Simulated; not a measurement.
# SiC (P6_3mc):Hf_Si, thermodynamic levels from a 108-atom cell

Wanted: the transition levels of a substitutional impurity in SiC (P6_3mc), from a cell of 108 host atoms with 1 Si taken out and 1 Hf put in.

Main program and level: unnamed code; place-levels on r2SCAN runs: charge-transition levels and formation energies with image-charge correction and potential alignment at the atomic sites; PAW set soft_1.

The experiments to compare with:

For SiC, 6H (bulk crystal, literature), “Charge spill-out and work function of few-layer graphene on SiC(0001)” (2018, arxiv:1806.04908) quotes earlier work: band gap (indirect gap, experimental literature value) 3.03 eV [Literature value cited in passing in the theory part; temperature and measurement method …].

### Step 1. The structure

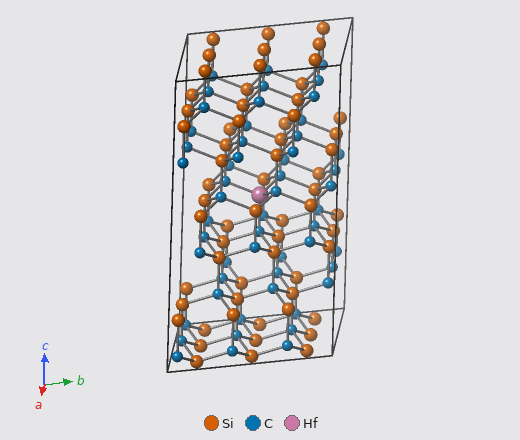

The cell as given, slightly off an axis (silicon orange, carbon blue, hafnium pink). Some periodic images of atoms are drawn too.

The cell holds 108 atoms: 53 Si, 54 C and 1 Hf. Its edges and angles: a = 9.236 Å, b = 9.236 Å, c = 15.108 Å, α = 90.0°, β = 90.0°, γ = 120.0°. It derives from SiC (space group P6_3mc). Nearest the centre at fractional (0.667, 0.667, 0.500): Hf101 at 0.00 Å, C71 at 1.89 Å, C107 at 1.89 Å, C59 at 1.89 Å, C104 at 1.89 Å, Si77 at 3.08 Å, Si53 at 3.08 Å, Si5 at 3.08 Å.

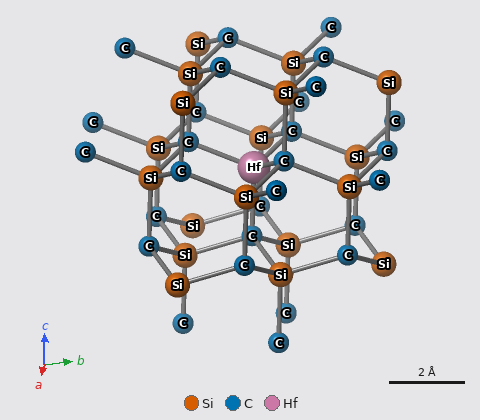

The atoms within 5 Å of the centre.

Screening for the image-charge correction: ε∞ = (7.09, 7.09, 7.35), ε0 = (10.43, 10.43, 10.95), computed on the host (DFPT, PBEsol, on the r2SCAN cell), and a cell off the functional's own equilibrium shifts the ionic part.

The cell's shortest repeat is 9.2 Å.

### Step 2. The runs of each charge state

A transition level is the Fermi level at which two charge states cost the same, so each charge needs its own total energy, at its own relaxed structure.

Each atom starts 0.05 Å or so off its site in a random direction: a symmetric start keeps its symmetry, and would miss off-centre moves and Jahn–Teller distortions. Forces are taken at one point at (¼, ¼, ¼). The cell holds 1 electron more than the neutral one, with a uniform background that keeps it neutral on the whole. The electron count is odd, so at least one spin is unpaired; this run locks the moment at 1 μB.

The sampling was tested on the host first: at the k-points planned (1x1x1 shifted 0.25 0.25 0.25) its energy lies -0.041 eV an atom from the dense-mesh value, a large miss, so this sampling is coarse for the host.

One of the inputs; charge, spin and start change from state to state.

Input file qm1_M1.relax/input.yaml:

```yaml
crystal:
  lattice:
    - [9.23599493, 0.0, 0.0]
    - [-4.61799746, 7.99860624, 0.0]
    - [0.0, 0.0, 15.1078644]
  atoms:
    - { symbol: Si, position: [0.11111111, 0.22222222, 0.8329854] }
    - { symbol: Si, position: [0.22222222, 0.11111111, 0.3329854] }
[... 2 atom lines left out ...]
    - { symbol: Si, position: [0.0, 0.0, 0.49972248] }
[... 17 atom lines left out ...]
    - { symbol: C, position: [0.22222222, 0.44444444, 0.54152848] }
[... 5 atom lines left out ...]
    - { symbol: Si, position: [0.0, 0.66666667, 0.49972248] }
[... 20 atom lines left out ...]
    - { symbol: Si, position: [0.55555556, 0.44444444, 0.3329854] }
    - { symbol: Si, position: [0.55555556, 0.44444444, 0.66650102] }
[... 1 atom line left out ...]
    - { symbol: Si, position: [0.33333333, 0.33333333, 0.49972248] }
[... 5 atom lines left out ...]
    - { symbol: C, position: [0.55555556, 0.44444444, 0.54152848] }
[... 2 atom lines left out ...]
    - { symbol: Si, position: [0.55555556, 0.77777778, 0.3329854] }
    - { symbol: Si, position: [0.55555556, 0.77777778, 0.66650102] }
[... 1 atom line left out ...]
    - { symbol: Si, position: [0.33333333, 0.66666667, 0.49972248] }
[... 5 atom lines left out ...]
    - { symbol: C, position: [0.55555556, 0.77777778, 0.54152848] }
[... 5 atom lines left out ...]
    - { symbol: Si, position: [0.66666667, 0.0, 0.49972248] }
[... 5 atom lines left out ...]
    - { symbol: C, position: [0.88888889, 0.11111111, 0.54152848] }
[... 5 atom lines left out ...]
    - { symbol: Si, position: [0.66666667, 0.33333333, 0.49972248] }
[... 5 atom lines left out ...]
    - { symbol: C, position: [0.88888889, 0.44444444, 0.54152848] }
[... 2 atom lines left out ...]
    - { symbol: Si, position: [0.88888889, 0.77777778, 0.3329854] }
    - { symbol: Si, position: [0.88888889, 0.77777778, 0.66650102] }
[... 1 atom line left out ...]
    - { symbol: Hf, position: [0.66666667, 0.66666667, 0.49972248] }
[... 2 atom lines left out ...]
    - { symbol: C, position: [0.66666667, 0.66666667, 0.37436694] }
[... 2 atom lines left out ...]
    - { symbol: C, position: [0.88888889, 0.77777778, 0.54152848] }
    - { symbol: C, position: [0.77777778, 0.88888889, 0.04152848] }
  host:
    repeats: [3, 3, 1]
    atoms:
      - { symbol: Si, position: [0.33333333, 0.66666667, 0.8329854] }
      - { symbol: Si, position: [0.66666667, 0.33333333, 0.3329854] }
      # ... 10 more atoms of the perfect host
total_charge: -1
basis:
  ecutwfc: 500
  xc_grid: 2
hamiltonian:
  xc: r2scan
  pseudopotentials: { kind: paw, paw: { folder: soft_1 } }
kpoints:
  mp_grid: { grid: [1, 1, 1], shift: [0.25, 0.25, 0.25] }
magnetization:
  spin_polarized: true
  initial_magnetization: 1
  spin_locking: { lock_magnetization: hard }
scf:
  occupations: { method: fixed }
  max_iter: 60
output:
  forces: true
  charged_corrections:
    epsilon: [7.09, 7.09, 7.35]
    static_epsilon: [10.43, 10.43, 10.95]
    defect_position: [0.666667, 0.666667, 0.499722]
relax:
  f_tol: 0.02
  max_steps: 80
  random_displacement: { amplitude: 0.05, seed: 7051 }
checkpoint:
  write: "../qm1_M1.relax.run"
  compress: false
  write_wavefunctions: true
  write_every: 100000
```

Started as:

```sh
dft run input.yaml --threads 4 --pin off --max-ram 15073MiB --backend cpu --events-out ev --progress --plain --runs-dir out
```

Defect states can disperse in a cell of this size, so the energy is taken again at a 2×2×2 shifted mesh, on the relaxed structure.

The run of this state that the levels use, under r2SCAN:

Input file qm1_M1.point/input.yaml:

```yaml
crystal:
  checkpoint: "../qm1_M1.relax.run"
  host: checkpoint
total_charge: -1
basis:
  ecutwfc: 500
  xc_grid: 2
hamiltonian:
  xc: r2scan
  pseudopotentials: { kind: paw, paw: { folder: soft_1 } }
kpoints:
  mp_grid: { grid: [2, 2, 2], shift: [0.5, 0.5, 0.5] }
magnetization:
  spin_polarized: true
  initial_magnetization: 1
  spin_locking: { lock_magnetization: hard }
scf:
  occupations: { method: fermi_dirac, width: 0.01 }
  max_iter: 60
output:
  forces: true
  eigenvalues: true
  charged_corrections:
    epsilon: [7.09, 7.09, 7.35]
    static_epsilon: [10.43, 10.43, 10.95]
    defect_position: [0.666667, 0.666667, 0.499722]
  eigenstates: { localisation: true }
  populations: true
  efg: {}
  band_densities: [{ bands: [v1, v1] }, { bands: [c1, c1] }]
  write_density: true
  write_potential: true
  volumetric_format: npy
  elf: true
checkpoint:
  read: "../qm1_M1.relax.run"
  write: "../qm1_M1.point.run"
  compress: false
  write_wavefunctions: false
  write_every: 100000
```

Relaxations under r2SCAN at one point at (¼, ¼, ¼); times on 4 threads of Arm Neoverse V1, shared host:

```
charge  moment (μB)  occupations    outcome  steps  largest displacement against the far atoms (Å)     time
    −1            1        fixed  converged      7                                            0.21   11 min
     0            0        fixed  converged      6                                            0.21  3.9 min
    +1            1        fixed  converged      7                                            0.31   12 min
```

Single points under r2SCAN at a 2×2×2 shifted mesh; times on 4 threads of Arm Neoverse V1, shared host:

```
charge  moment (μB)  occupations    outcome     time
    −1            1  fermi-dirac  converged   12 min
     0            0  fermi-dirac  converged  4.4 min
    +1            1  fermi-dirac  converged   12 min
```

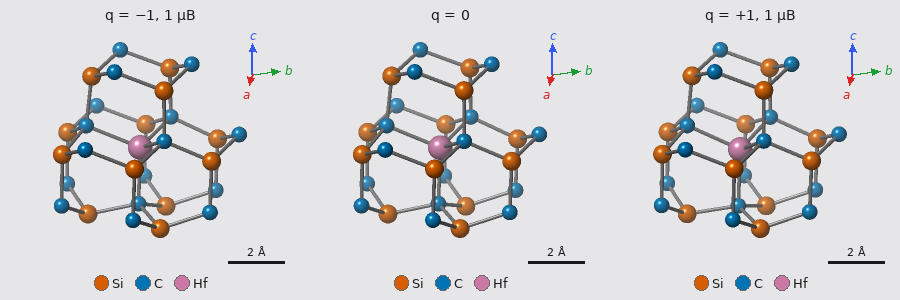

The structures near the centre after relaxation with r2SCAN, by charge.

Distances (Å) from Hf101 to the nearest atoms after relaxation with r2SCAN:

```
charge  moment (μB)      1.      2.      3.      4.       5.       6.
    −1            1  C 2.07  C 2.08  C 2.09  C 2.09  Si 3.09  Si 3.09
     0            0  C 2.07  C 2.08  C 2.08  C 2.08  Si 3.09  Si 3.09
    +1            1  C 2.07  C 2.09  C 2.09  C 2.10  Si 3.08  Si 3.09
```

### Step 3. Levels against the band edges, r2SCAN

A charged cell interacts with its images and the background, and its potential has another zero than the host's. place-levels removes the first by a point-charge model, screened by the static dielectric constant since the ions have relaxed around the charge, and the second by comparing potentials at atoms far from the defect.

The host is a run of the defect-free crystal in the same cutoffs, grids and k-points, so that basis and sampling errors cancel in part in the differences. The host is run in a cell of 12 atoms on a matching mesh. Its band edges are searched through the zone by a band path, so the gap is smaller than, or equal to, that on the mesh. Chemical potentials are energies per atom of Si (diamond) and Hf (hcp), run with the same functional and cutoff.

Input file levels.point.yaml:

```yaml
host:
  run: host.point.run
states: [qm1_M1.point.run, q0.point.run, qp1_M1.point.run]
geometry_from:
  qm1_M1.point.run: qm1_M1.relax.run
  q0.point.run: q0.relax.run
  qp1_M1.point.run: qp1_M1.relax.run
  host.point.run: host.relax.run
chemical_potentials:
  Si:
    energy: -639.06578
    dataset: <sha256 of the dataset>
  Hf:
    energy: -15733.791958
    dataset: "<sha256 of the dataset>"
epsilon: [7.09, 7.09, 7.35]
static_epsilon: [10.43, 10.43, 10.95]
vertical:
  - { from: qm1_M1.point.run, to: qm1_M1.point_neutral.run }
  - { from: qp1_M1.point.run, to: qp1_M1.point_neutral.run }
```

Started as:

```sh
dft place-levels levels.point.yaml -- --threads 4 --pin off --max-ram 15073MiB
```

Numbers of over 12 decimals in the logs are rounded to 6 here.

The log of the run:

```text
[... repeated set-up lines and file paths are left out, and long positions are rounded to six places ...]
(+1/0) 0.110 eV beneath the valence edge (-0.308 eV without the band-filling correction), in the valence band
(0/-1) 2.413 eV above the valence edge (+2.686 eV without the band-filling correction), in the conduction band
formation energy of charge +1: +2.020 eV with the Fermi level at the valence edge
formation energy of charge 0: +1.910 eV with the Fermi level at the valence edge
formation energy of charge -1: +4.323 eV with the Fermi level at the valence edge
vertical -1 to 0: no energy, since no alignment is typed
  the change from vertical[0].from (qm1_M1.point.run) to vertical[0].to (qm1_M1.point_neutral.run): by its potential at epsilon [7.09, 7.09, 7.35] it stands at 0.669 0.662 0.573, with an rms radius of about 5.6 Å (2.8 2.8 4.0 Å across the planes of the cell's [...]
vertical +1 to 0: no energy, since no alignment is typed
  the change from vertical[1].from (qp1_M1.point.run) to vertical[1].to (qp1_M1.point_neutral.run): by its potential at epsilon [7.09, 7.09, 7.35] it stands at 0.624 0.709 0.290, with an rms radius of about 5.5 Å (2.0 2.0 4.7 Å across the planes of the cell's [...]
  edges by r2scan, gap 2.368 eV; the host is sampled to repeats of 18.47 Å
  the defect's cells are sampled to repeats of 18.47 Å, like sampling
  charge +1: -63233.8750 eV with its correction of +0.333 eV, at epsilon [10.43, 10.43, 10.95], aligned at sites: +0.1665 eV, mean over 73 atomic sites at or beyond 4.62 Å from the host's site at [0.6663, 0.6671, 0.4997] by the defect at [0.6667, 0.6667, [...]
  states[2] (qp1_M1.point.run): levels filled in part (TS 0.004 eV): its energy is of no whole electron's
  charge 0: +0.000 eV for its dipole among its images, +0.000 omitted
  charge -1: -63212.6286 eV with its correction of -0.149 eV, at epsilon [10.43, 10.43, 10.95], aligned at sites: +0.3152 eV, mean over 73 atomic sites at or beyond 4.62 Å from the host's site at [0.6663, 0.6671, 0.4997] by the defect at [0.6667, 0.6667, [...]
  states[0] (qm1_M1.point.run): levels filled in part (TS 0.005 eV): its energy is of no whole electron's
  of states[2] (qp1_M1.point.run): it parts from the run at its places by a charge that spreads by about 4.7 Å along one vector (2.6 Å or more is wide), by its potential at epsilon [7.09, 7.09, 7.35], taken for that of held ions (one typed too small widens [...]
  of states[0] (qm1_M1.point.run): it parts from the run at its places by a charge that spreads by about 2.8 Å along one vector (1.4 Å or more is wide), by its potential at epsilon [7.09, 7.09, 7.35], taken for that of held ions (one typed too small widens [...]
  vertical[0].from (qm1_M1.point.run): levels filled in part (TS 0.005 eV): its energy is of no whole electron's
  of vertical[0].from (qm1_M1.point.run): its sublattices stand up to 0.0132 Å off the host's, which by the two runs' forces adds about +0.01 eV to its energy against the host's, and moves the band edges: relax the crystal first, and build the cells on it; [...]
  vertical[1].from (qp1_M1.point.run): levels filled in part (TS 0.004 eV): its energy is of no whole electron's
  of vertical[1].from (qp1_M1.point.run): its sublattices stand up to 0.0206 Å off the host's, which by the two runs' forces adds about +0.01 eV to its energy against the host's, and moves the band edges: relax the crystal first, and build the cells on it; [...]
```

Run time: 0.52 s. Hardware: 4 threads of Arm Neoverse V1, shared host.

[end of part 1 of 2]

[Logs are printed without paths, hosts, clocks, repeated set-up lines and the standing remarks that a program may print on its own settings, such as how far it seeks lower states.]

[Hosts, paths, dates, database ids (printed as entryN), source tags and the programs' standing remarks are cut or masked in the printed files.]

[Where a table of states has a column of steps, it counts the stored structures, which are thinned; the runs took as many ionic steps or more.]

[A defect's name tells the site on which it was built; relaxed atoms can leave that site.]

[For some hosts the program warned that the k-mesh of the response run may be too coarse for force constants and the static dielectric constant; such warnings are not shown here.]
